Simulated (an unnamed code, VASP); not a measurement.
# Te2Pd (Merenskyite): VASP beside the unnamed code

Wanted: the spread between two codes on one cell, functional and k mesh.

Program: the unnamed code. Level of theory: plane waves, with VASP 6.6.1 beside it; zone-centre phonons at PBEsol. Results are calculated unless marked as measured.

The database entry behind the starting cell has ideal inner coordinates that were not refined, so it need not match the best structure at ambient conditions.

### 1. The starting structure

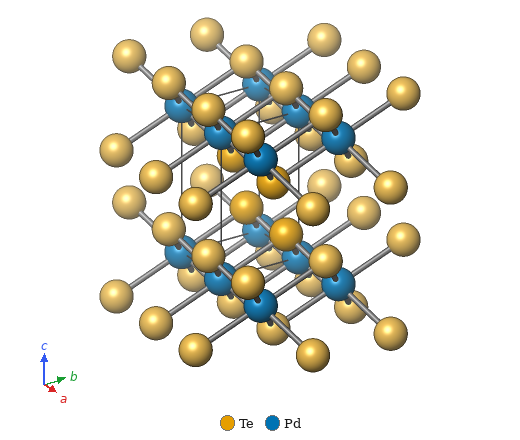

The starting structure, seen slightly off an axis (tellurium orange, palladium blue). 2×1×1 cells are drawn. Some periodic images of atoms are drawn too.

### 2. The unnamed code: zone-centre phonons, PBEsol

The unnamed code runs on its default PAW (the set named soft_2) files.

Second derivatives magnify differences that forces hide, and they need a tight electronic threshold.

Input file input.yaml:

```yaml
crystal:
  lattice:
    - [4.0358525354, 0.0, 0.0]
    - [-2.0179262677, 3.4951508216, 0.0]
    - [0.0, 0.0, 5.0868681994]
  atoms:
    - { symbol: Te, position: [0.6666666667, 0.3333333333, 0.7333521134] }
    - { symbol: Te, position: [0.3333333333, 0.6666666667, 0.2666478866] }
    - { symbol: Pd, position: [0.0, 0.0, 0.0] }
hamiltonian:
  xc: pbesol
  pseudopotentials: { kind: paw }
kpoints:
  mp_grid: { grid: [10, 10, 8] }
scf:
  occupations: { method: methfessel_paxton, width: 0.15 }
phonons:
  method: dfpt
  qpoints: [[0, 0, 0]]
```

On the command line:

```
$ dft run input.yaml --threads 4 --pin off --max-ram 9216MiB --backend cpu --events-out ev --progress --plain --runs-dir out
```

Numbers of over 12 decimals in the logs are rounded to 6 here.

Log:

```text
Engine: dft, aarch64-unknown-linux-gnu
Pseudopotentials: kind: paw
Pseudopotential: Te, paw, valence charge 16, recommended cutoff 420 eV (normal), Te.paw
Pseudopotential: Pd, paw, valence charge 18, recommended cutoff 420 eV (normal), Pd.paw
Functional definition: PBEsol
  exchange = pbesol_x
  correlation = pbesol_c
Crystal: 3 atoms, lattice volume = 71.755 Å³
Basis set: ecut = 420 eV, 1397 PW (Γ), exchange–correlation on 54×54×72 points (8 copies of the dense FFT grid, shifted against one another)
Bands: 30, of which v1, the nominal top of the filled ones, is band 25 counted from 1 (24 counted from 0)
Symmetry: 12 space group operations
k-points: 227 of 800 (irreducible under 2 space group operations, time reversal used)
Non-local potential: Te, projectors of the file, l = 0: 2, l = 1: 2, l = 2: 2, l = 3: 2
Non-local potential: Pd, projectors of the file, l = 0: 2, l = 1: 2, l = 2: 2, l = 3: 1
PAW form: soft (Blöchl's): semilocal exchange-correlation on the pseudo side does not see the compensation charge
PAW frozen core: Te, regenerated for the run's functional, and the local potential with it (the file was generated under x = pbe(κ = 0.804, μ = 0.219515), c = pbe(β = 0.066725))
PAW frozen core: Pd, regenerated for the run's functional, and the local potential with it (the file was generated under x = pbe(κ = 0.804, μ = 0.219515), c = pbe(β = 0.066725))
PAW one-centre angular grid: Te, 590 points (default); XC on 64 Gauss nodes
PAW one-centre angular grid: Pd, 590 points (default); XC on 64 Gauss nodes
Initial density: superposition of atomic densities (neutral atoms: chi_scale 0, normalization atom), corrected by the library's trained network
Initial wavefunctions: pseudopotential atomic-orbital guess
Functional: x = pbesol(κ = 0.804, μ = 0.123457), c = pbesol(β = 0.046)
SCF iter   1: F=—  HF=-20710.783612 eV  |F-HF|=—  |Δ(HF+E_count)|=         —  Δρ=7.48e-3  dr2=5.14e-2  ethr=1.77e-3  ⟨swp⟩=5.9  Hψ=28781  notcnv=0
preconditioner: auto → LDOS  [metal: Δε(μ)=0.021 eV  Ē_g=8.825 eV  σ=0.150 eV  W_gap=0.12  n_scr=22 (ndim 8)  ℏωp=20.6 eV  f_vac=0.010  D(μ)=1.70/eV (n_scr^D=8)  β→1.0]
SCF iter   2: F=—  HF=-20710.778798 eV  |F-HF|=—  |Δ(HF+E_count)|=   4.81e-3  S|Δr|=    0.00e0  Δρ=4.16e-3  dr2=1.02e-2  ethr=1.03e-4  ⟨swp⟩=2.0  Hψ=14162  notcnv=0
preconditioner: auto → Kerker (q_TF=auto, 2.569 Å⁻¹)  [metal: Δε(μ)=0.017 eV  Ē_g=8.865 eV  σ=0.150 eV  W_gap=0.09  n_scr=22 (ndim 8)  ℏωp=20.6 eV  f_vac=0.006  D(μ)=1.70/eV (n_scr^D=8)  β→0.5]
SCF iter   3: F=—  HF=-20710.775491 eV  |F-HF|=—  |Δ(HF+E_count)|=   3.31e-3  S|Δr|=    0.00e0  Δρ=8.04e-4  dr2=7.77e-4  ethr=2.04e-5  ⟨swp⟩=2.8  Hψ=12592  notcnv=0
SCF iter   4: F=—  HF=-20710.775373 eV  |F-HF|=—  |Δ(HF+E_count)|=   1.18e-4  S|Δr|=    0.00e0  Δρ=1.96e-4  dr2=7.83e-5  ethr=1.55e-6  ⟨swp⟩=2.4  Hψ=10663  notcnv=0
SCF iter   5: F=—  HF=-20710.775369 eV  |F-HF|=—  |Δ(HF+E_count)|=   4.17e-6  S|Δr|=    0.00e0  Δρ=9.02e-5  dr2=1.07e-5  ethr=1.57e-7  ⟨swp⟩=2.1  Hψ=8197  notcnv=0
SCF iter   6: F=—  HF=-20710.775365 eV  |F-HF|=—  |Δ(HF+E_count)|=   4.01e-6  S|Δr|=    0.00e0  Δρ=2.79e-5  dr2=9.37e-7  ethr=2.13e-8  ⟨swp⟩=2.0  Hψ=8767  notcnv=0
SCF iter   7: F=—  HF=-20710.775364 eV  |F-HF|=—  |Δ(HF+E_count)|=   1.79e-7  S|Δr|=    0.00e0  Δρ=6.76e-6  dr2=5.74e-8  ethr=1.87e-9  ⟨swp⟩=2.0  Hψ=9228  notcnv=0
SCF iter   8: F=—  HF=-20710.775364 eV  |F-HF|=—  |Δ(HF+E_count)|=   3.87e-9  S|Δr|=    0.00e0  Δρ=2.76e-6  dr2=8.92e-9  ethr=1.15e-10  ⟨swp⟩=2.4  Hψ=11489  notcnv=0
SCF iter   9: F=—  HF=-20710.775364 eV  |F-HF|=—  |Δ(HF+E_count)|=  4.87e-10  S|Δr|=    0.00e0  Δρ=1.06e-6  dr2=1.17e-9  ethr=1.78e-11  ⟨swp⟩=2.0  Hψ=10923  notcnv=0
SCF iter  10: F=—  HF=-20710.775364 eV  |F-HF|=—  |Δ(HF+E_count)|=  1.06e-10  S|Δr|=    0.00e0  Δρ=2.31e-7  dr2=3.88e-11  ethr=2.34e-12  ⟨swp⟩=2.0  Hψ=11492  notcnv=0
SCF iter  11: F=-20710.775364 eV  HF=-20710.775364 eV  |F-HF|=0.00e0  |Δ(HF+E_count)|=  7.28e-12  S|Δr|=    0.00e0  Δρ=6.71e-8  dr2=3.57e-12  ethr=1.00e-12  ⟨swp⟩=7.9  Hψ=30549  notcnv=0
SCF 1 converged in 11 iterations: F = -20710.775364 eV  dr2 = 3.57e-12
  greatest PAW one-centre occupation: 0.999 electrons in one spin orbital (limit 2), on the Pd atom at site 2 (counted from 0), in its partial waves of l = 0
DFPT response loops at Γ: preconditioner auto → Kerker (q_TF=auto, 2.569 Å⁻¹) (partly filled bands, converged f_vac=0.006); β = 1.00, the filter's whole step (`scf.mixing.beta` (0.50) is not read by the response loops under this deck's `scf.mixing.preconditioner`; to damp them name `kerker` or `kerker_dos`, under which they read `scf.mixing.beta`, and type it under 1.00, their step now; both keys bind the ground state too); Broyden in place of MSR1
SCF converged after 11 iterations
Stability not checked: this state was not tested for a lower state beside it, because cold or Methfessel-Paxton smearing, or corrected tetrahedra, fill the levels in a way that the test cannot read (fill_not_monotonic; see scf.lower_state_search)
Free energy (F): -20710.775364 eV
Harris-Foulkes:  -20710.775364 eV  (|F-HF|=0.00e0)
Internal energy: -20710.773544 eV  (E = F + TS)
E sigma→0 (E₀):  -20710.774909 eV
Entropy (-TS):   -0.001821 eV (-0.607 meV/atom)
Fermi energy:    13.030721 eV
--- Per-component energies (eV) ---
  E_band       = -676.049849
  E_kinetic    = 877.232217
  E_local      = -4669.044786  (includes V_loc(G=0)·N_el)
  E_nonlocal   = -396.987874
  E_hartree    = 2512.402213
  E_xc         = -415.925590
  E_vxc        = -421.539418  (∫ρ·V_xc dr)
  E_paw        = -12854.531711  (= ΣΔE_a)
  E_vpaw       = -1090.514152  (= ΣTr[D̂ρ^β])
  E_aug_tail   = -0.000195  (compensation charges beyond the density's cutoff)
  E_ewald      = -5764.969972
  E_core_change = 1.052154  (= ΣΔE_core)
  E_smearing   = -0.001821  (= −TS)
  E_closure    = 0.000000  (closes the sum)
  Σ components = -20710.775364   (vs F -20710.775364, Δ=0.00e0)
--- Band table (eV; the first three rows and the last of 227) ---
  k-point 0: bands = [... 21 lower, 10.7043, 12.9945, 12.9945, 13.6888, 13.6888, 14.9906, 16.0137, 18.2197, ... 1 higher]
  k-point 1: bands = [... 21 lower, 10.7233, 12.7651, 12.7651, 13.9639, 13.9639, 14.5963, 16.1368, 18.4953, ... 1 higher]
  k-point 2: bands = [... 21 lower, 10.7891, 12.4280, 12.4280, 13.7041, 14.4283, 14.4283, 16.5698, 18.9729, ... 1 higher]
  k-point 226: bands = [... 21 lower, 9.9424, 10.2986, 10.8907, 11.7652, 13.4749, 14.0877, 17.5759, 18.5271, ... 1 higher]
--- Phonons (Γ-DFPT): 4 representative perturbations + reference, on 227 of 800 k-points (Σ response iterations 12) ---
  k mesh reduced under 2 symmetry operations, with k and −k counted as one. Each operation leaves every solved perturbation unchanged. A smaller set is not used because it would not reduce the number of displacements times k-points to solve
  ASR residual: 1.562e-4 → 0.000e0 eV/Å²; symmetrization residual: 4.387e-5 eV/Å²
  ASR residual per site (eV/Å²): 1.56e-4 1.56e-4 5.99e-5
  Γ frequencies (cm⁻¹): 0.00 0.00 0.00 66.39 66.39 134.52 172.47 185.10 185.10
  non-analytic LO–TO correction: not included (Born effective charges unavailable; polar crystals: no LO–TO splitting at Γ)
--- Phonons (arbitrary-q DFPT): 1 explicit q-point ---
  q = [0, 0, 0] (of the zone-centre solve; hermiticity 8.31e-6, symmetrization 2.32e-6): 0.00 0.00 0.00 66.39 66.39 134.52 172.47 185.10 185.10
  sum rule: each row above includes the acoustic sum rule's correction from the zone centre's row sums; it moved no ω² by more than (0.58 cm⁻¹)²
```

Wall time 68 s (4 threads of Arm Neoverse V1, shared host); peak memory 1.7 GiB; 4.3 min of CPU time.

[end of part 1 of 2]

[Lines on the potential files, build, host, timing and source positions are cut from VASP's logs without a mark.]

[Logs are printed without paths, hosts, clocks, repeated set-up lines and the standing remarks that a program may print on its own settings, such as how far it seeks lower states.]

[Hosts, paths, dates, database ids (printed as entryN), source tags and the programs' standing remarks are cut or masked in the printed files.]
